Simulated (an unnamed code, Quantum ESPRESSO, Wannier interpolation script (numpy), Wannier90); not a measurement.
# MnAu: intrinsic Hall effects, part 2 of 3

Wanted: a Wannier model of MnAu with spin–orbit coupling, checked against the run, and its Hall response.

Quantum ESPRESSO and Wannier90; PBEsol, plane waves, spinors with spin–orbit coupling; Wannier interpolation.

So far. Step 2 (The state with spin–orbit coupling): The run ends ferromagnetic, in the typed pattern.

### 7. Check of the interpolation

Level of this step: PBEsol plane-wave DFT on spinors with spin-orbit coupling, PseudoDojo norm-conserving fully relativistic potentials; Wannier interpolation (Wannier90).

Before any sum the model is held against the path.

w.win reads:

```
(the same file with)
geninterp = true
```

On the command line:

```
$ OMP_NUM_THREADS=1 postw90.x w > geninterp.out
```

What it wrote:

```text
[excerpt: banners, tables of k-points and intermediate centres left out]
                                    SYSTEM
                                    ------
                              Lattice Vectors (Ang)
                    a_1     3.188725   0.000000   0.000000
                    a_2     0.000000   3.188725   0.000000
                    a_3     0.000000   0.000000   3.309863
                   Unit Cell Volume:      33.65458  (Ang^3)
                        Reciprocal-Space Vectors (Ang^-1)
                    b_1     1.970438   0.000000   0.000000
                    b_2     0.000000   1.970438   0.000000
                    b_3     0.000000   0.000000   1.898322
 *----------------------------------------------------------------------------*
 |   Site       Fractional Coordinate          Cartesian Coordinate (Ang)     |
 +----------------------------------------------------------------------------+
 | mn   1   0.50000   0.50000   0.50000   |    1.59436   1.59436   1.65493    |
 | au   1   0.00000   0.00000   0.00000   |    0.00000   0.00000   0.00000    |
 *----------------------------------------------------------------------------*
 *-------------------------------- POSTW90 -----------------------------------*
 |  Number of Wannier Functions               :                36             |
 |  Number of electrons per state             :                 1             |
 |  Scissor shift applied to conduction bands :             0.000             |
 |  Number of valence bands                   :       not defined             |
 |  Fermi energy (eV)                         :             0.000             |
 |  Output verbosity (1=low, 5=high)          :                 1             |
 |  Timing Level (1=low, 5=high)              :                 1             |
[... cut ...]
 *----------------------------------------------------------------------------*
 *----------------------------------------------------------------------------*
 *------------------------Generic Band Interpolation--------------------------*
 |  Compute Properties at given k-points      :                 T             |
 |  Calculate band gradients                  :                 F             |
 |  Write data into a single file             :                 T             |
 *----------------------------------------------------------------------------*
 *---------------------------------- K-MESH ----------------------------------*
 +----------------------------------------------------------------------------+
 |                    Distance to Nearest-Neighbour Shells                    |
 |                    ------------------------------------                    |
 |          Shell             Distance (Ang^-1)          Multiplicity         |
 |          -----             -----------------          ------------         |
 +----------------------------------------------------------------------------+
 | The b-vectors are chosen automatically                                     |
 | The following shells are used:                       1,  2                 |
 +----------------------------------------------------------------------------+
 |                        Shell   # Nearest-Neighbours                        |
 |                        -----   --------------------                        |
 |                          1               2                                 |
 |                          2               4                                 |
 +----------------------------------------------------------------------------+
 | Completeness relation is fully satisfied [Eq. (B1), PRB 56, 12847 (1997)]  |
 +----------------------------------------------------------------------------+
 |                  b_k Vectors (Ang^-1) and Weights (Ang^2)                  |
 |                  ----------------------------------------                  |
 |            No.         b_k(x)      b_k(y)      b_k(z)        w_b           |
 |            ---        --------------------------------     --------        |
 +----------------------------------------------------------------------------+
 |                           b_k Directions (Ang^-1)                          |
 |                           -----------------------                          |
 |            No.           x           y           z                         |
 |            ---        --------------------------------                     |
 +----------------------------------------------------------------------------+
 Reading restart information from file w.chk :
 written on   at 19:50:07 ... done
 *---------------------------------------------------------------------------*
 |                      Generic Band Interpolation routines                  |
 *---------------------------------------------------------------------------*
 |                                All done.                                  |
 *---------------------------------------------------------------------------*
 *===========================================================================*
 *===========================================================================*
 All done: postw90 exiting
```

Hardware: 1 MPI rank of Arm Neoverse V2, shared host.

Wannier model against the run's bands. Electronic bands along the path, in eV, zero at the Fermi level; # counts the bands kept:

| point | #14 | #15 | #16 | #17 | #18 | #19 | #20 | #21 |
| --- | --- | --- | --- | --- | --- | --- | --- | --- |
| Γ | -1.61 | -1.45 | 0.84 | 1.00 | 1.84 | 1.91 | 1.95 | 5.85 |
| X | -2.31 | -1.90 | -1.79 | -1.33 | 0.12 | 0.51 | 0.72 | 1.47 |
| M | -1.20 | -1.00 | -0.83 | -0.52 | -0.09 | 1.39 | 1.87 | 1.96 |
| Γ | -1.61 | -1.45 | 0.84 | 1.00 | 1.84 | 1.91 | 1.95 | 5.85 |
| Z | -2.31 | -2.27 | -2.23 | -1.60 | 0.05 | 0.67 | 0.80 | 1.55 |
| R | -1.28 | -1.27 | -1.25 | -0.50 | -0.47 | 1.15 | 1.89 | 1.95 |

The same for DFT:

| point | #14 | #15 | #16 | #17 | #18 | #19 | #20 | #21 |
| --- | --- | --- | --- | --- | --- | --- | --- | --- |
| Γ | -1.61 | -1.45 | 0.84 | 1.00 | 1.84 | 1.91 | 1.95 | 4.97 |
| X | -2.31 | -1.90 | -1.79 | -1.33 | 0.12 | 0.51 | 0.72 | 1.47 |
| M | -1.20 | -1.00 | -0.83 | -0.52 | -0.09 | 1.39 | 1.87 | 1.96 |
| Γ | -1.61 | -1.45 | 0.84 | 1.00 | 1.84 | 1.91 | 1.95 | 4.97 |
| Z | -2.31 | -2.27 | -2.23 | -1.60 | 0.05 | 0.67 | 0.80 | 1.55 |
| R | -1.28 | -1.27 | -1.25 | -0.50 | -0.47 | 1.15 | 1.89 | 1.95 |

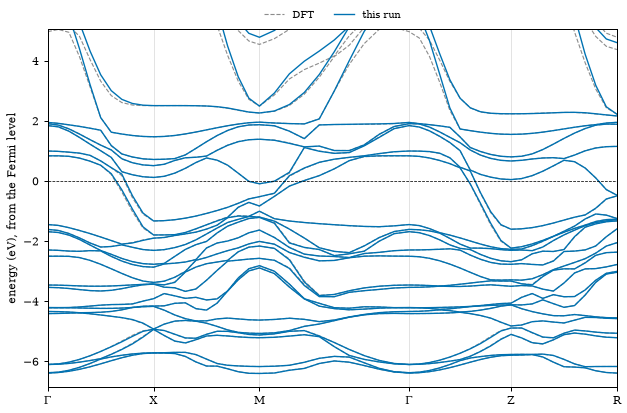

Electronic bands along the path; dashed: DFT.

Numbers from this step:

| Property | Result |
| --- | --- |
| miss along the path near the Fermi energy, r.m.s. | 0.0119 eV |
| miss along the path near the Fermi energy, largest | 0.082 eV |

### 8. Hall conductivity by postw90

postw90 sums the same curvature point by point at zero temperature, here on a coarse mesh as a check of size and sign.

w.win reads:

```
(the same file with)
berry = true
berry_task = ahc
berry_kmesh = 12 12 12
berry_curv_adpt_kmesh = 5
berry_curv_adpt_kmesh_thresh = 50
fermi_energy_min = 15.9046
fermi_energy_max = 17.9046
fermi_energy_step = 0.1
```

On the command line:

```
$ OMP_NUM_THREADS=1 mpirun -n 2 postw90.x w > ahc.out
```

What it wrote:

```text
[excerpt: banners, tables of k-points and intermediate centres left out]
                                    SYSTEM
                                    ------
                              Lattice Vectors (Ang)
                    a_1     3.188725   0.000000   0.000000
                    a_2     0.000000   3.188725   0.000000
                    a_3     0.000000   0.000000   3.309863
                   Unit Cell Volume:      33.65458  (Ang^3)
                        Reciprocal-Space Vectors (Ang^-1)
                    b_1     1.970438   0.000000   0.000000
                    b_2     0.000000   1.970438   0.000000
                    b_3     0.000000   0.000000   1.898322
 *----------------------------------------------------------------------------*
 |   Site       Fractional Coordinate          Cartesian Coordinate (Ang)     |
 +----------------------------------------------------------------------------+
 | mn   1   0.50000   0.50000   0.50000   |    1.59436   1.59436   1.65493    |
 | au   1   0.00000   0.00000   0.00000   |    0.00000   0.00000   0.00000    |
 *----------------------------------------------------------------------------*
 *-------------------------------- POSTW90 -----------------------------------*
 |  Number of Wannier Functions               :                36             |
 |  Number of electrons per state             :                 1             |
 |  Scissor shift applied to conduction bands :             0.000             |
 |  Number of valence bands                   :       not defined             |
 |  Fermi energy     :      21 steps from   15.905 to   17.905 eV             |
 |  Output verbosity (1=low, 5=high)          :                 1             |
 |  Timing Level (1=low, 5=high)              :                 1             |
[... cut ...]
 ==========     0.0000    -0.0000  -391.8078
 Fermi energy (ev):   16.9046
  Points triggering refinement:   28( 1.62%)
 AHC (S/cm)       x          y          z
 ==========     0.0000    -0.0000  -232.3578
 Fermi energy (ev):   17.0046
  Points triggering refinement:   20( 1.16%)
 AHC (S/cm)       x          y          z
 ==========    -0.0000    -0.0000   -23.4114
 Fermi energy (ev):   17.1046
  Points triggering refinement:   24( 1.39%)
 AHC (S/cm)       x          y          z
 ==========    -0.0000    -0.0000  -171.1872
 Fermi energy (ev):   17.2046
  Points triggering refinement:   24( 1.39%)
 AHC (S/cm)       x          y          z
 ==========    -0.0000    -0.0000  -431.6109
 Fermi energy (ev):   17.3046
  Points triggering refinement:    8( 0.46%)
 AHC (S/cm)       x          y          z
 ==========     0.0000    -0.0000  -314.8535
 Fermi energy (ev):   17.4046
  Points triggering refinement:   16( 0.93%)
 AHC (S/cm)       x          y          z
 ==========    -0.0000     0.0000  -405.2793
 Fermi energy (ev):   17.5046
  Points triggering refinement:   24( 1.39%)
 AHC (S/cm)       x          y          z
 ==========    -0.0000     0.0000  -403.1366
 Fermi energy (ev):   17.6046
  Points triggering refinement:    8( 0.46%)
 AHC (S/cm)       x          y          z
 ==========    -0.0000    -0.0000   -69.3876
 Fermi energy (ev):   17.7046
  Points triggering refinement:   24( 1.39%)
 AHC (S/cm)       x          y          z
 ==========    -0.0000     0.0000  -100.2284
 Fermi energy (ev):   17.8046
  Points triggering refinement:    0( 0.00%)
 AHC (S/cm)       x          y          z
 ==========     0.0000    -0.0000  -134.9069
 Fermi energy (ev):   17.9046
  Points triggering refinement:    0( 0.00%)
 AHC (S/cm)       x          y          z
 ==========    -0.0000    -0.0000  -111.1064
 *===========================================================================*
 *===========================================================================*
 All done: postw90 exiting
```

The job ended (2 MPI ranks).

T = 0 K, mesh [12, 12, 12]. Table of anomalous Hall conductivity, xy by shift of the Fermi energy, zero at the Fermi energy typed for the model:

| shift of the Fermi energy (eV) | anomalous Hall conductivity, xy (S/cm) |
| --- | --- |
| -1.000 | -84.6 |
| -0.900 | -84.6 |
| -0.800 | -283 |
| -0.700 | -113 |
| -0.600 | -155 |
| -0.500 | -403 |
| -0.400 | -346 |
| -0.300 | -120 |
| -0.200 | -36.9 |
| -0.100 | -392 |
| 0.000 | -232 |
| 0.100 | -23.4 |
| 0.200 | -171 |
| 0.300 | -432 |
| 0.400 | -315 |
| 0.500 | -405 |
| 0.600 | -403 |
| 0.700 | -69.4 |
| 0.800 | -100 |
| 0.900 | -135 |
| 1.000 | -111 |

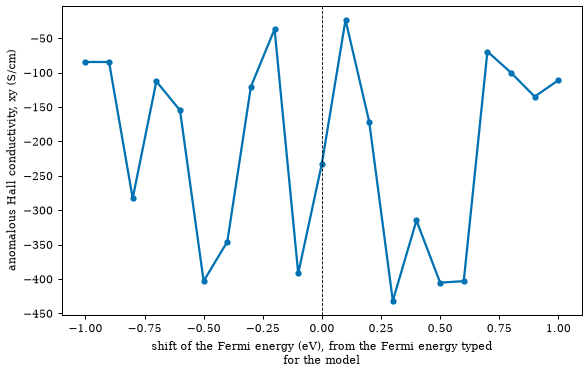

Anomalous Hall conductivity, xy against shift of the Fermi energy.

The scan is centred on the Fermi energy typed for the model. At zero temperature and on this coarse mesh it is a rough check: at zero shift it gives (0, 0, -232) S/cm, and the dense sum at 300 K, made further on, gives (0, 0, -202) at a Fermi energy moved by +25 meV.

(Continued in part 3 of 3.)

[Logs and program files are shortened in this print: banners, set-up blocks, solver, clock and traceback lines can be left out without a mark of their own.]

[Logs are printed without paths, hosts, clocks, repeated set-up lines and the standing remarks that a program may print on its own settings, such as how far it seeks lower states.]

[Hosts, paths, dates, database ids (printed as entryN), source tags and the programs' standing remarks are cut or masked in the printed files.]

[Where a cell is said to come from a database of computed structures, the database is the Materials Project.]

[Lattice constants of own cells that a recipe calls measured were typed without a cited source.]

[This study's Quantum ESPRESSO runs used version 7.5.]
